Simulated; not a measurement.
## Single-point calculation of ScF₃

The run: single-point calculation of ScF₃ (Pm-3m, 4 atoms in the cell). Method and program: independent-particle optics of r2SCAN bands, plane waves, PAW, no spin polarisation.

The structure derives from an entry of the Crystallography Open Database. The geometry comes from this level: r2SCAN. Figures and captions count atoms from 1; the log counts them from 0 in places.

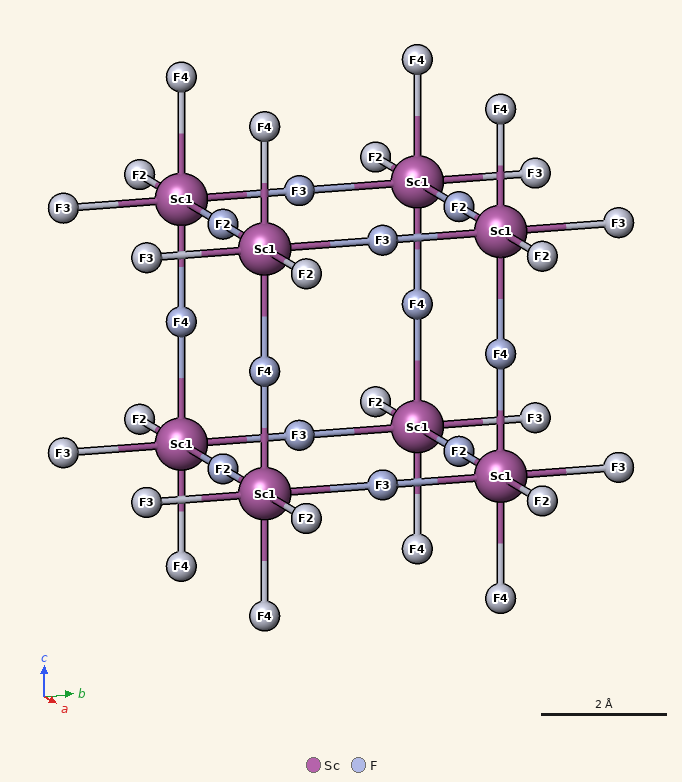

**Figure 1.** The structure as given in the input (ball-and-stick view of the cell of the calculation, seen slightly off an axis; neighbours outside the cell are drawn fainter; atoms are numbered from 1 in the order of the input). An atom can appear more than once, as a periodic image.

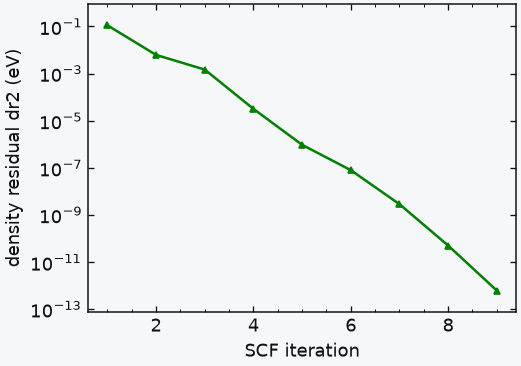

**Figure 2.** Convergence of the self-consistent field: density residual dr2 against the SCF iteration. The residual falls at every step.

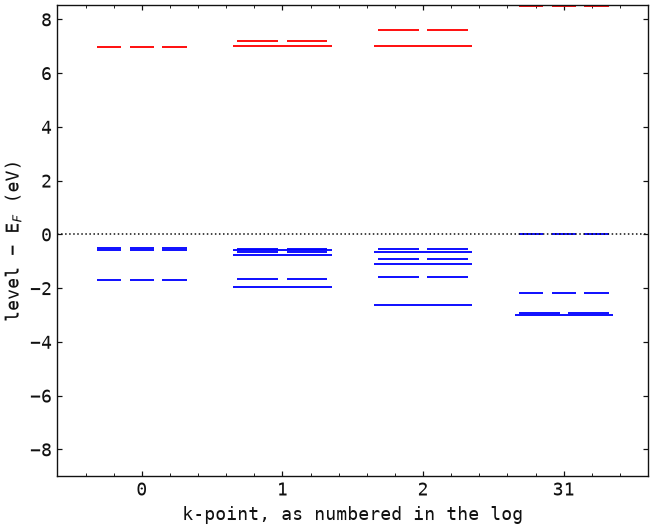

**Figure 3.** Kohn–Sham levels near the Fermi level (dotted) at the few k-points that the log prints; levels within 0.02 eV of each other stand side by side. Among these points the highest filled and lowest empty levels are 6.99 eV apart, which is the gap on the mesh.

These pictures come from the run below.

## Input file
```yaml
crystal:
  lattice:
    - [2.8493599363, 1.6450787262, 2.3267374865]
    - [-2.8493599363, 1.6450787262, 2.3267374865]
    - [0.0, -3.2901574525, 2.3267374865]
  atoms:
    - { symbol: Sc, position: [0.0, 0.0, 0.0] }
    - { symbol: F, position: [0.5, 0.0, 1.0] }
    - { symbol: F, position: [1.0, 0.5, 0.0] }
    - { symbol: F, position: [0.0, 1.0, 0.5] }
kpoints:
  mp_grid: { grid: [6, 6, 6] }
hamiltonian:
  xc: r2scan
scf:
  occupations: { method: fixed }
output:
  optics:
    e_range: [0, 23]
    de: 0.05
    sigma: 0.1
    bands: { spectra_wanted_up_to: 23 }
```

Launched with:
```bash
dft run input.yaml --threads 4 --pin off --max-ram 3686MiB --backend cpu --events-out ev --progress --plain --runs-dir out
```

## What the program printed
```
Engine: dft, aarch64-unknown-linux-gnu
Pseudopotentials: kind: paw
Pseudopotential: Sc, paw, valence charge 11, recommended cutoff 500 eV (meta_gga), Sc.paw
Pseudopotential: F, paw, valence charge 7, recommended cutoff 500 eV (meta_gga), F.paw
Functional definition: r2SCAN
  parameter k0 = 0.174
  parameter k1 = 0.065
  parameter a1 = 4.9479
  exchange = r2scan_x(k0 = k0, k1 = k1, a1 = a1)
  correlation = r2scan_c
Crystal: 4 atoms, lattice volume = 65.438 Å³
Basis set: ecut = 500 eV, 1647 PW (Γ), exchange–correlation on 120×120×120 points (64 copies of the dense FFT grid, shifted against one another)
Bands: 20, of which v1, the nominal top of the filled ones, is band 16 counted from 1 (15 counted from 0)
Symmetry: 12 space group operations
Space group: R-3m (ITA 166), of the structure as read, at distance tolerance 4.0e-5 Å
k-points: 32 of 216
Non-local potential: Sc, projectors of the file, l = 0: 3, l = 1: 2, l = 2: 3, l = 3: 1
Non-local potential: F, projectors of the file, l = 0: 2, l = 1: 2, l = 2: 1
PAW form: soft (Blöchl's): semilocal exchange-correlation on the pseudo side does not see the compensation charge
PAW frozen core: Sc, regenerated for the run's functional (the file was generated under x = pbe(κ = 0.804, μ = 0.2195149727645171), c = pbe(β = 0.06672455060314922))
PAW frozen core: F, regenerated for the run's functional (the file was generated under x = pbe(κ = 0.804, μ = 0.2195149727645171), c = pbe(β = 0.06672455060314922))
PAW one-centre angular grid: Sc, 590 points (default); XC on 160 Gauss nodes
PAW one-centre angular grid: F, 302 points (default); XC on 160 Gauss nodes
Initial density: superposition of atomic densities (neutral atoms: chi_scale 0, normalization atom), corrected by the library's trained network
Initial wavefunctions: pseudopotential atomic-orbital guess
Functional: x = r2scan, c = r2scan; τ floored in thin density (d = 2e-4 eV/Å³)
SCF iter   1: F=—  HF=-4578.163750 eV  |F-HF|=—  |Δ(HF+E_count)|=         —  Δρ=1.31e-2  dr2=1.12e-1  dr2_τ=1.19e-1  ethr=1.77e-3  ⟨swp⟩=4.0  Hψ=2647  notcnv=0  defer=30
preconditioner: auto → Resta (q_TF=auto, 2.422 Å⁻¹)  ε∞=2.8  [insulator: Δε(μ)=7.521 eV  Ē_g=18.629 eV  n_scr=18 (ndim 8)  ℏωp=25.1 eV  f_vac=0.293  ε∞_Penn≈2.8]
SCF iter   2: F=—  HF=-4578.202877 eV  |F-HF|=—  |Δ(HF+E_count)|=   3.91e-2  Δρ=5.32e-3  dr2=6.21e-3  dr2_τ=2.73e-3  ethr=3.51e-4  ⟨swp⟩=2.1  Hψ=1350  notcnv=0  defer=31
SCF iter   3: F=—  HF=-4578.202110 eV  |F-HF|=—  |Δ(HF+E_count)|=   7.66e-4  Δρ=2.03e-3  dr2=1.48e-3  dr2_τ=2.37e-4  ethr=1.94e-5  ⟨swp⟩=3.0  Hψ=1194  notcnv=0  defer=55
SCF iter   4: F=—  HF=-4578.201896 eV  |F-HF|=—  |Δ(HF+E_count)|=   2.14e-4  Δρ=3.47e-4  dr2=3.20e-5  dr2_τ=1.07e-5  ethr=4.61e-6  ⟨swp⟩=2.2  Hψ=1164  notcnv=0  defer=55
SCF iter   5: F=—  HF=-4578.201916 eV  |F-HF|=—  |Δ(HF+E_count)|=   1.98e-5  Δρ=4.13e-5  dr2=9.54e-7  dr2_τ=1.50e-7  ethr=9.99e-8  ⟨swp⟩=2.0  Hψ=1225  notcnv=0  defer=54
SCF iter   6: F=—  HF=-4578.201922 eV  |F-HF|=—  |Δ(HF+E_count)|=   5.51e-6  Δρ=1.04e-5  dr2=8.03e-8  dr2_τ=5.42e-9  ethr=2.98e-9  ⟨swp⟩=2.0  Hψ=1020  notcnv=0
SCF iter   7: F=—  HF=-4578.201922 eV  |F-HF|=—  |Δ(HF+E_count)|=   1.77e-7  Δρ=1.54e-6  dr2=2.90e-9  dr2_τ=6.52e-11  ethr=2.51e-10  ⟨swp⟩=2.7  Hψ=1173  notcnv=0
SCF iter   8: F=—  HF=-4578.201922 eV  |F-HF|=—  |Δ(HF+E_count)|=   1.95e-8  Δρ=2.97e-7  dr2=5.10e-11  dr2_τ=3.98e-12  ethr=9.06e-12  ⟨swp⟩=2.0  Hψ=901  notcnv=0
SCF iter   9: F=-4578.201922 eV  HF=-4578.201922 eV  |F-HF|=0.00e0  |Δ(HF+E_count)|=  1.24e-10  Δρ=2.93e-8  dr2=6.27e-13  dr2_τ=3.81e-14  ethr=1.00e-12  ⟨swp⟩=4.3  Hψ=2031  notcnv=0
SCF 1 converged in 9 iterations: F = -4578.201922 eV  dr2 = 6.27e-13
  greatest PAW one-centre occupation: 0.998 electrons in one spin orbital (limit 2), on the Sc atom at site 0 (counted from 0), in its partial waves of l = 0
NSCF: frozen V_eff on 32 k-points
Optics k sum: 0 of 32 k-points
Optics k sum: 2 of 32 k-points
Optics k sum: 4 of 32 k-points
Optics k sum: 5 of 32 k-points
Optics k sum: 7 of 32 k-points
Optics k sum: 8 of 32 k-points
Optics k sum: 10 of 32 k-points
Optics k sum: 12 of 32 k-points
Optics k sum: 13 of 32 k-points
Optics k sum: 15 of 32 k-points
Optics k sum: 16 of 32 k-points
Optics k sum: 18 of 32 k-points
Optics k sum: 20 of 32 k-points
Optics k sum: 21 of 32 k-points
Optics k sum: 23 of 32 k-points
Optics k sum: 24 of 32 k-points
Optics k sum: 26 of 32 k-points
Optics k sum: 28 of 32 k-points
Optics k sum: 29 of 32 k-points
Optics k sum: 31 of 32 k-points
Optics k sum: 32 of 32 k-points
Optics k sum: 0 of 32 k-points
Optics k sum: 2 of 32 k-points
Optics k sum: 4 of 32 k-points
Optics k sum: 5 of 32 k-points
Optics k sum: 7 of 32 k-points
Optics k sum: 8 of 32 k-points
Optics k sum: 10 of 32 k-points
Optics k sum: 12 of 32 k-points
Optics k sum: 13 of 32 k-points
Optics k sum: 15 of 32 k-points
Optics k sum: 16 of 32 k-points
Optics k sum: 18 of 32 k-points
Optics k sum: 20 of 32 k-points
Optics k sum: 21 of 32 k-points
Optics k sum: 23 of 32 k-points
Optics k sum: 24 of 32 k-points
Optics k sum: 26 of 32 k-points
Optics k sum: 28 of 32 k-points
Optics k sum: 29 of 32 k-points
Optics k sum: 31 of 32 k-points
Optics k sum: 32 of 32 k-points
output.optics: what the bands over the 47 summed would add to eps1, eps2 and the energy-loss function is held between a lower and an upper bound (7 Lanczos steps). eps1, eps2 and their loss function (loss_summed_bands) are given on every row as the summed bands alone make them. Along an axis, on a row where the two bounds hold the loss function to about 1 % of the greater of itself and 0.5 % of |1/eps|, its cell (loss_completed) is given, with the completed eps1 and eps2 that it is formed of (a cell that is left empty reads nan in the table and null in the record). The two bounds hold it so along every axis on all 461 rows up to 23.000 eV. The run works to bound the rows up to 23.000 eV and no higher ones: a peak of the loss function over that energy may be left empty with no warning. To have the run work for it, set output.optics.bands.spectra_wanted_up_to to a higher energy. perfect_screening_sum, loss_f_sum_n_eff and, beside carriers, perfect_screening_limit are those of loss_summed_bands: over the bounded function the two sums would run over rows that are not all bounded, and lack what the bands left out lay past the top of the energy grid. Bounded is said of the bands left out alone, which are those that the basis at basis.ecutwfc holds: it says nothing of that cutoff, of the k-point mesh, of what the sum inside its cells errs by (eps2_relative_error), of the factors of all_electron_strengths, nor of how far the SCF is converged. The bands left out are taken at the k-points, and what their mean over the points' cells stands off that by is in neither bound: the run's estimate of it, which the test of a row counts in, is 0.06 % of |eps| at the most among the values given; where the mean stood off by over 0.5 % the points' spread read 0.1 to 3 times that
SCF converged after 9 iterations
Free energy (F): -4578.201922 eV
Harris-Foulkes:  -4578.201922 eV  (|F-HF|=0.00e0)
Internal energy: -4578.201922 eV  (E = F + TS)
E sigma→0 (E₀):  -4578.201922 eV
Fermi energy:    -0.902049 eV
--- Per-component energies (eV) ---
  E_band       = -425.287432
  E_kinetic    = 886.603498
  E_local      = -3385.412571  (includes V_loc(G=0)·N_el)
  E_nonlocal   = 293.672588
  E_hartree    = 1281.966729
  E_xc         = -339.752018
  E_vxc        = -493.395287  (∫ρ·V_xc dr)
  E_paw        = -1571.200927  (= ΣΔE_a)
  E_vpaw       = -326.309349  (= ΣTr[D̂ρ^β])
  E_aug_tail   = 0.003322  (compensation charges beyond the density's cutoff)
  E_vtau       = 35.616950  (kinetic-family band-sum trace: ∫τ·v_τ [+ j·A + Jᵃ·Aᵃ] dr)
  E_ewald      = -1743.749876
  E_core_change = -0.332666  (= ΣΔE_core)
  E_smearing   = -0.000000  (= −TS)
  E_closure    = 0.000000  (closes the sum)
  Σ components = -4578.201922   (vs F -4578.201922, Δ=0.00e0)
--- Band table (eV; the first three rows and the last of 32) ---
  k-point 0: bands = ["-48.5717", "-26.2297", "-26.2297", "-26.2296", "-22.0617", "-21.8141", "-21.8141", "-2.6027", "-2.6025", "-2.6025", "-1.4722", "-1.4722", "-1.4719", "-1.4219", "-1.4216", "-1.4216", "6.0832", "6.0832", "6.0833", "7.6978"]
  k-point 1: bands = ["-48.5706", "-26.3627", "-26.2287", "-26.2287", "-22.0074", "-21.8130", "-21.6338", "-2.8711", "-2.5703", "-2.5701", "-1.6848", "-1.5772", "-1.5772", "-1.5007", "-1.4361", "-1.4358", "6.0924", "6.2928", "6.2929", "7.7293"]
  k-point 2: bands = ["-48.5684", "-26.5989", "-26.2267", "-26.2266", "-21.9797", "-21.8108", "-21.2141", "-3.5280", "-2.4774", "-2.4773", "-1.9919", "-1.8347", "-1.8347", "-1.5570", "-1.4346", "-1.4342", "6.1110", "6.7120", "6.7120", "7.7418"]
  k-point 31: bands = ["-48.5582", "-26.6953", "-26.6952", "-26.6952", "-20.9952", "-20.9952", "-20.9952", "-3.9168", "-3.8250", "-3.8250", "-3.0664", "-3.0662", "-3.0662", "-0.9021", "-0.9020", "-0.9020", "7.6091", "7.6091", "7.6092", "10.5099"]
```

## File optics_head.txt
```
# E[eV]	eps2_xx	eps2_yy	eps2_zz	eps2_xy	eps2_xz	eps2_yz	eps1_xx	eps1_yy	eps1_zz	eps1_xy	eps1_xz	eps1_yz	loss_summed_bands_xx	loss_summed_bands_yy	loss_summed_bands_zz	eps1_completed_xx	eps1_completed_yy	eps1_completed_zz	eps2_completed_xx	eps2_completed_yy	eps2_completed_zz	loss_completed_xx	loss_co
# format = dft-optics/6
# eps_inf(xx yy zz) = 2.147245 2.147245 2.147270
# eps_inf_bands = all
# eps_inf_summed_bands(xx yy zz) = 2.076111 2.076111 2.076231
# eps_inf_completed(xx yy zz) = 2.147245 2.147245 2.147270
# k_sum = mesh_cells
# eps2_relative_error = 0.0014
# eps_inf_relative_error = 0.0044
# f_sum_n_eff(xx yy zz) = 16.365392 16.365392 16.365996 of n_electrons = 32.000000
# f_sum_n_eff_momentum_only(xx yy zz) = 12.078110 12.078110 12.078811
# loss_f_sum_n_eff(xx yy zz) = 16.365470 16.365470 16.366075
# perfect_screening_sum(xx yy zz) = 0.518330 0.518330 0.518358
# perfect_screening_sum_on_rows(xx yy zz) = 0.518330 0.518330 0.518358
# the maxima of the summed bands' own loss function (the loss_summed_bands columns) are measured between the rows too: peak_sampling_summed_bands says what part of their heights the rows count for, and missed_extrema_summed_bands lists those of which they count for under four fifths, the half width
# peak_sampling_summed_bands_xx(least_part_sampled least_sampled_at_ev n_extrema n_missed) = 9.959420e-1 8.621512846535257 14 0
# peak_sampling_summed_bands_yy(least_part_sampled least_sampled_at_ev n_extrema n_missed) = 9.959420e-1 8.62151284653526 14 0
# peak_sampling_summed_bands_zz(least_part_sampled least_sampled_at_ev n_extrema n_missed) = 9.958440e-1 8.621862391673154 14 0
# peak_sampling_completed and missed_extrema_completed say the same of the loss function that is bounded in the bands left out (the loss_completed columns), of its maxima between two points that are bounded alone
# peak_sampling_completed_xx(least_part_sampled least_sampled_at_ev n_extrema n_missed) = 9.978858e-1 21.47746482385005 14 0
# peak_sampling_completed_yy(least_part_sampled least_sampled_at_ev n_extrema n_missed) = 9.978858e-1 21.477464823850045 14 0
# peak_sampling_completed_zz(least_part_sampled least_sampled_at_ev n_extrema n_missed) = 9.978573e-1 21.477348813932394 14 0
# n_bands = 47
# n_bands_set_by = photon_energy
# the loss_summed_bands columns' heights are not shown to be converged in n_bands (drawn for output.optics.bands)
# valid_up_to_ev = 35.474657
# least_direct_gap_ev = 7.504845e0 at k(fractional) = 0.000000 0.000000 0.000000, k_point = 0, channel = 0, bands = 15 16 (counted from 0)
# evaluated_top_ev = 87.600000
# all_electron_strengths = true
# band_completion = completed
# the eps1, eps2 and loss_summed_bands columns, and eps_inf_summed_bands or eps1_interband_at_0, are the summed bands' own on every row. eps_inf is eps_inf_completed where that is given along all three axes. loss_summed_bands is the loss function of that eps1 and eps2 (beside carriers the total's).
# response = whole
# tolerance = 0.01
# method = lanczos_chains
# lanczos_steps = 7
# chains_run = together
# ended_by = wanted_rows_settled
# boundable_up_to_ev = 35.474657
# wanted_up_to_ev = 23.000000
# the run works to bound the rows up to wanted_up_to_ev and no higher ones, so that a peak of the completed columns over that energy may read nan with no warning: a higher spectra_wanted_up_to under output.optics.bands (a deck at auto types it in the place of auto) has the run work for it too
# change_inside_cells = 0.0006 (estimated)
# the bands left out are taken at the k-points, and what their mean over the points' cells stands off that by is in neither bound: this much, as a part of |eps| at the most among the values given, which the test of a row counts in (under method = linear_solves it holds an estimate of how far a sum a
# bound_at_0(xx yy zz) = bounded bounded bounded
# rows_by_bound_xx(bounded bounds_too_wide limited_by_band_error limited_by_mesh_spread above_boundable_range not_finite) = 461 0 0 0 0 0
# rows_by_bound_yy(bounded bounds_too_wide limited_by_band_error limited_by_mesh_spread above_boundable_range not_finite) = 461 0 0 0 0 0
# rows_by_bound_zz(bounded bounds_too_wide limited_by_band_error limited_by_mesh_spread above_boundable_range not_finite) = 461 0 0 0 0 0
# bounded_ranges_ev_xx = 0.000000-23.000000
# bounded_ranges_ev_yy = 0.000000-23.000000
# bounded_ranges_ev_zz = 0.000000-23.000000
```

## Key numbers

```tsv
quantity	value
outcome	converged
space group (tolerance 0.01 Å)	Pm-3m (221)
electrons treated	32
free energy	−4578.2019 eV
Fermi energy	−0.902 eV
gap on the k-point mesh	6.99 eV
hardware	4 threads of Arm Neoverse V2, 24 GiB of memory available, shared host
wall time	25 s (CPU time 97 s)
peak memory	0.93 GiB
```
